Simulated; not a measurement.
**LaScSi: single-point calculation**

The run: single-point calculation of LaScSi (I4/mmm, 6 atoms in the cell). Method and program: DFT PBE, scalar-relativistic, plane waves, PAW, no spin polarisation.

The structure derives from a Materials Project entry. Figures and captions count atoms from 1; the log counts them from 0 in places.

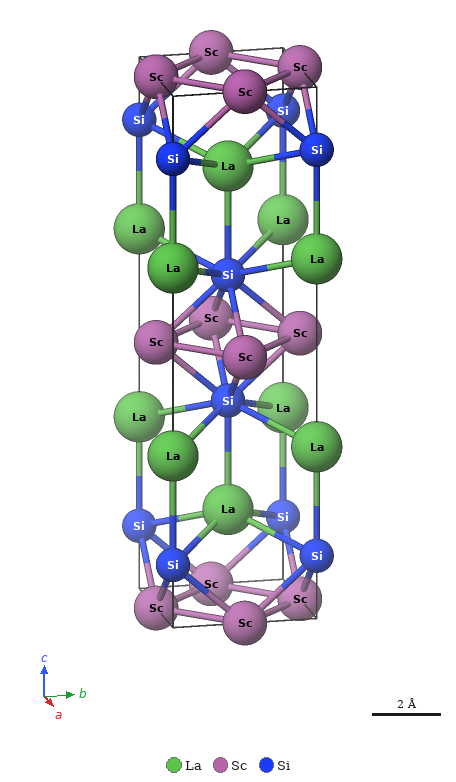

**Figure 1.** The structure (ball-and-stick view of the cell 2 times as large as that of the calculation, set on its symmetry axes, seen slightly off an axis). An atom can appear more than once, as a periodic image.

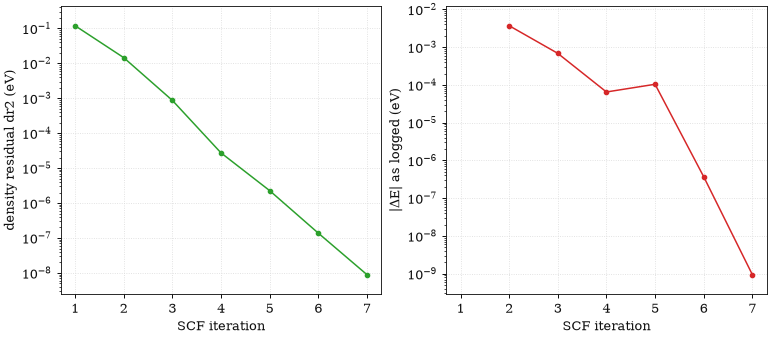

**Figure 2.** Convergence of the self-consistent field: density residual dr2 and size of the energy change against the SCF iteration. The residual falls at every step.

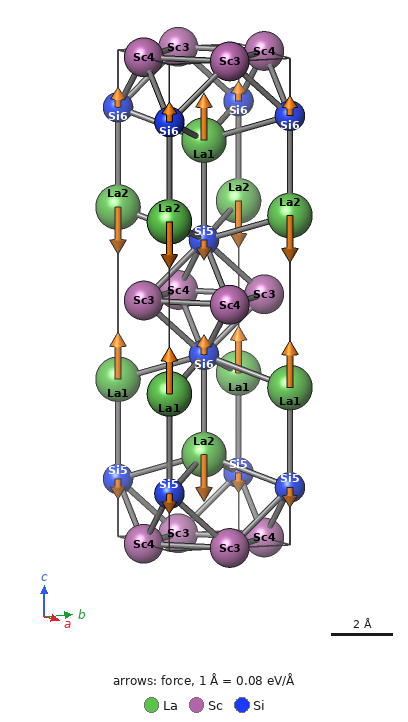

**Figure 3.** Forces on the atoms as orange arrows (ball-and-stick view of the cell 2 times as large as that of the calculation, set on its symmetry axes, seen slightly off an axis; atoms are numbered from 1 in the order of the input). The largest act on La1, La2 (0.13 eV/Å); Si5, Si6 (0.06 eV/Å). The geometry is not a stationary point of this energy.

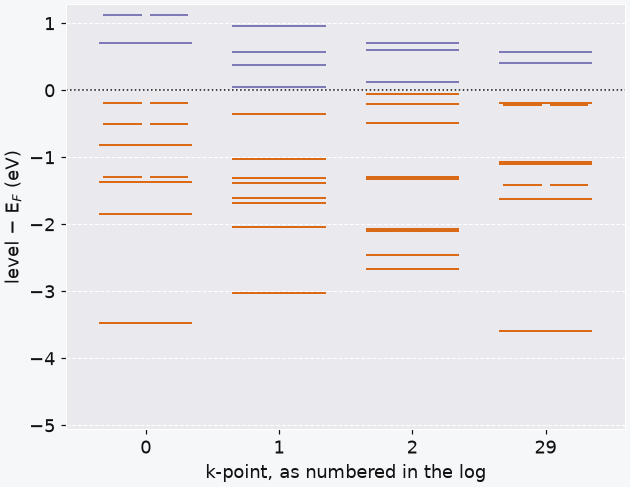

**Figure 4.** Kohn–Sham levels near the Fermi level (dotted) at the few k-points that the log prints; levels within 0.02 eV of each other stand side by side. The system is metallic on the full mesh.

The input and output of the run follow.

### Input
```yaml
crystal:
  lattice:
    - [-2.18381357, 2.18381357, 8.16971455]
    - [2.18381357, -2.18381357, 8.16971455]
    - [2.18381357, 2.18381357, -8.16971455]
  atoms:
    - { symbol: La, position: [0.32311232, 0.32311232, 0.0] }
    - { symbol: La, position: [0.67688768, 0.67688768, 0.0] }
    - { symbol: Sc, position: [0.5, 0.0, 0.5] }
    - { symbol: Sc, position: [0.0, 0.5, 0.5] }
    - { symbol: Si, position: [0.11808904, 0.11808904, 0.0] }
    - { symbol: Si, position: [0.88191096, 0.88191096, 0.0] }
basis:
  ecutwfc: 420
kpoints:
  mp_grid: { grid: [6, 6, 6] }
hamiltonian:
  xc: pbe
scf:
  occupations: { method: gaussian, width: 0.1 }
output:
  forces: true
  stress: true
  eigenvalues: true
```

Run as:
```bash
dft run input.yaml --threads 8 --pin off --max-ram 14336MiB --backend cpu --events-out ev --progress --plain --runs-dir out
```

### Output
```
basis.fft_grid_basis auto: the FFT boxes are laid along the combinations [[1, 0, 1], [0, 1, 1], [0, 0, 1]] of the cell's own vectors, 4.368, 4.368 and 8.734 Å long. The dense box has 30×30×60 points. Along the cell's own vectors, as sized, it would have 60×60×60, 4.00 times as many. Of the 16 symmetry operations that the crystal satisfies within crystal.symmetry.tolerance (time reversal apart; of a slab, those that keep its plane) the dense box along the cell's own vectors carries 16, and the one as laid loses 12 of those. basis.fft_grid_basis: typed keeps the cell's own vectors: state it where this run's energies or levels are differenced outside the engine with another run's, or held beside a run that keeps those vectors.
Engine: dft, aarch64-unknown-linux-gnu
Pseudopotentials: kind: paw
Pseudopotential: La, paw, valence charge 11, recommended cutoff 420 eV (normal), La.paw
Pseudopotential: Sc, paw, valence charge 11, recommended cutoff 420 eV (normal), Sc.paw
Pseudopotential: Si, paw, valence charge 4, recommended cutoff 420 eV (normal), Si.paw
Functional definition: PBE
  parameter kappa = 0.804
  parameter beta = 0.06672455060314922
  exchange = pbe_x(kappa = kappa, mu = beta*pi^2/3)
  correlation = pbe_c(beta = beta)
Crystal: 6 atoms, lattice volume = 155.847 Å³
Basis set: ecut = 420 eV, 3075 PW (Γ), FFT grids on a1+a3, a2+a3, a3, exchange–correlation on 60×60×120 points (8 copies of the dense FFT grid, shifted against one another)
Bands: 32, of which v1, the nominal top of the filled ones, is band 26 counted from 1 (25 counted from 0)
Symmetry: 16 space group operations
Space group: I4/mmm (ITA 139), of the structure as read, at distance tolerance 5.4e-5 Å
k-points: 30 of 216
Non-local potential: La, projectors of the file, l = 0: 3, l = 1: 2, l = 2: 2, l = 3: 3
Non-local potential: Sc, projectors of the file, l = 0: 3, l = 1: 2, l = 2: 3, l = 3: 1
Non-local potential: Si, projectors of the file, l = 0: 2, l = 1: 2, l = 2: 2
PAW form: soft (Blöchl's): semilocal exchange-correlation on the pseudo side does not see the compensation charge
PAW one-centre angular grid: La, 590 points (default); XC on 64 Gauss nodes
PAW one-centre angular grid: Sc, 590 points (default); XC on 64 Gauss nodes
PAW one-centre angular grid: Si, 110 points (default); XC on 64 Gauss nodes
Initial density: superposition of atomic densities (neutral atoms: chi_scale 0, normalization atom), corrected by the library's trained network
Initial wavefunctions: pseudopotential atomic-orbital guess
Functional: x = pbe(κ = 0.804, μ = 0.2195149727645171), c = pbe(β = 0.06672455060314922)
SCF iter   1: F=—  HF=-18047.130942 eV  |F-HF|=—  |Δ(HF+E_count)|=         —  Δρ=4.07e-3  dr2=1.19e-1  ethr=1.77e-3  ⟨swp⟩=6.8  Hψ=4736  notcnv=0
preconditioner: auto → Kerker (q_TF=auto, 2.272 Å⁻¹)  [metal: Δε(μ)=0.038 eV  Ē_g=8.582 eV  σ=0.100 eV  W_gap=0.21  n_scr=32 (ndim 8)  ℏωp=16.8 eV  f_vac=0.000  D(μ)=8.12/eV (n_scr^D=70)]
SCF iter   2: F=—  HF=-18047.127238 eV  |F-HF|=—  |Δ(HF+E_count)|=   3.70e-3  Δρ=1.97e-3  dr2=1.45e-2  ethr=2.28e-4  ⟨swp⟩=2.2  Hψ=1296  notcnv=0  defer=5
SCF iter   3: F=—  HF=-18047.126553 eV  |F-HF|=—  |Δ(HF+E_count)|=   6.85e-4  Δρ=5.96e-4  dr2=8.68e-4  ethr=2.80e-5  ⟨swp⟩=2.4  Hψ=1542  notcnv=0  defer=5
SCF iter   4: F=—  HF=-18047.126488 eV  |F-HF|=—  |Δ(HF+E_count)|=   6.50e-5  Δρ=1.12e-4  dr2=2.73e-5  ethr=1.67e-6  ⟨swp⟩=2.0  Hψ=1482  notcnv=0  defer=5
SCF iter   5: F=—  HF=-18047.126384 eV  |F-HF|=—  |Δ(HF+E_count)|=   1.04e-4  Δρ=3.15e-5  dr2=2.27e-6  ethr=5.25e-8  ⟨swp⟩=2.1  Hψ=1289  notcnv=0  defer=5
SCF iter   6: F=—  HF=-18047.126384 eV  |F-HF|=—  |Δ(HF+E_count)|=   3.70e-7  Δρ=6.92e-6  dr2=1.38e-7  ethr=4.36e-9  ⟨swp⟩=2.4  Hψ=1537  notcnv=0  defer=5
SCF iter   7: F=-18047.126384 eV  HF=-18047.126384 eV  |F-HF|=4.08e-9  |Δ(HF+E_count)|=  9.46e-10  Δρ=1.93e-6  dr2=8.96e-9  ethr=1.92e-10  ⟨swp⟩=9.8  Hψ=4384  notcnv=0
SCF 1 converged in 7 iterations: F = -18047.126384 eV  dr2 = 8.96e-9
  greatest PAW one-centre occupation: 0.998 electrons in one spin orbital (limit 2), on the Sc atom at site 3 (counted from 0), in its partial waves of l = 0
SCF converged after 7 iterations
Free energy (F): -18047.126384 eV
Harris-Foulkes:  -18047.126384 eV  (|F-HF|=4.08e-9)
Internal energy: -18047.082185 eV  (E = F + TS)
E sigma→0 (E₀):  -18047.104284 eV
Entropy (-TS):   -0.044199 eV (-7.367 meV/atom)
Fermi energy:    9.872996 eV
--- Per-component energies (eV) ---
  E_band       = -403.313658
  E_kinetic    = 982.879595
  E_local      = -2754.325873  (includes V_loc(G=0)·N_el)
  E_nonlocal   = 406.203889
  E_hartree    = 985.386095
  E_xc         = -597.164473
  E_vxc        = -646.175458  (∫ρ·V_xc dr)
  E_paw        = -13768.077177  (= ΣΔE_a)
  E_vpaw       = -362.667191  (= ΣTr[D̂ρ^β])
  E_aug_tail   = 0.000029  (compensation charges beyond the density's cutoff)
  E_ewald      = -3301.984271
  E_smearing   = -0.044199  (= −TS)
  E_closure    = 0.000000  (closes the sum)
  Σ components = -18047.126384   (vs F -18047.126384, Δ=0.00e0)
--- Forces (eV/Å), atoms counted from 1 ---
  atom   1  La     0.00000000     0.00000000     0.12868953
  atom   2  La     0.00000000    -0.00000000    -0.12868953
  atom   3  Sc     0.00000000     0.00000000     0.00000000
  atom   4  Sc     0.00000000    -0.00000000     0.00000000
  atom   5  Si     0.00000000     0.00000000    -0.05581543
  atom   6  Si    -0.00000000    -0.00000000     0.05581543
  max |Σ_I F_I| component: 8.67e-18 eV/Å
--- Stress (GPa, compression-positive) ---
       -1.308781      -0.000000       0.000000
       -0.000000      -1.308781       0.000000
        0.000000       0.000000      -2.205135
  P = ⅓ Tr σ = -1.6076 GPa (-16.076 kbar)
--- Band table (eV; the first three rows and the last of 30) ---
  k-point 0: bands = ["-39.7806", "-39.7042", "-22.7878", "-22.7067", "-18.5333", "-18.5333", "-18.4087", "-18.3238", "-18.2272", "-18.2272", "-6.6673", "-6.5012", "-6.5012", "-6.3665", "-6.2503", "-6.2503", "1.8782", "3.0523", "6.4019", "8.0190", "8.4957", "8.5808", "8.5808", "9.0572", "9.3650", "9.3650", "9.6788", "9.6873", "10.5772", "10.9941", "10.9941", "11.5711"]
  k-point 1: bands = ["-39.7710", "-39.7137", "-22.7724", "-22.7113", "-18.5459", "-18.4504", "-18.3978", "-18.3341", "-18.3180", "-18.2193", "-6.6681", "-6.5821", "-6.5631", "-6.3374", "-6.2859", "-6.2835", "2.2539", "3.2080", "6.8452", "7.8299", "8.1827", "8.2706", "8.4840", "8.5563", "8.8381", "9.5168", "9.9265", "10.2538", "10.4359", "10.8326", "11.1790", "11.5044"]
  k-point 2: bands = ["-39.7515", "-39.7324", "-22.7415", "-22.7208", "-18.5715", "-18.4957", "-18.3757", "-18.3545", "-18.2816", "-18.2035", "-6.7120", "-6.6835", "-6.5685", "-6.4399", "-6.3496", "-6.2903", "2.8262", "3.2234", "7.2086", "7.4202", "7.7691", "7.8065", "8.5453", "8.5711", "9.3874", "9.6599", "9.8181", "9.9917", "10.4667", "10.5758", "11.5224", "11.5702"]
  k-point 29: bands = ["-39.7806", "-39.7042", "-22.7885", "-22.7060", "-18.5332", "-18.5332", "-18.4087", "-18.3238", "-18.2272", "-18.2272", "-6.6520", "-6.4997", "-6.4997", "-6.3850", "-6.2519", "-6.2519", "2.1513", "2.7025", "6.2839", "8.2467", "8.4536", "8.4536", "8.7745", "8.7991", "9.6497", "9.6497", "9.6868", "10.2820", "10.4393", "11.1878", "11.2026", "11.2026"]
```

### Key numbers

- outcome: converged
- space group (tolerance 0.01 Å): I4/mmm (139)
- electrons treated: 52
- free energy: −18047.1264 eV
- Fermi energy: 9.873 eV
- gap on the k-point mesh: none (metallic)
- pressure: −1.61 GPa
- largest force (length of the vector): 0.129 eV/Å
- hardware: 8 threads of Arm Neoverse V1, 24 GiB of memory available, shared host
- wall time: 1.7 s (CPU time 12 s)
- peak memory: 0.71 GiB
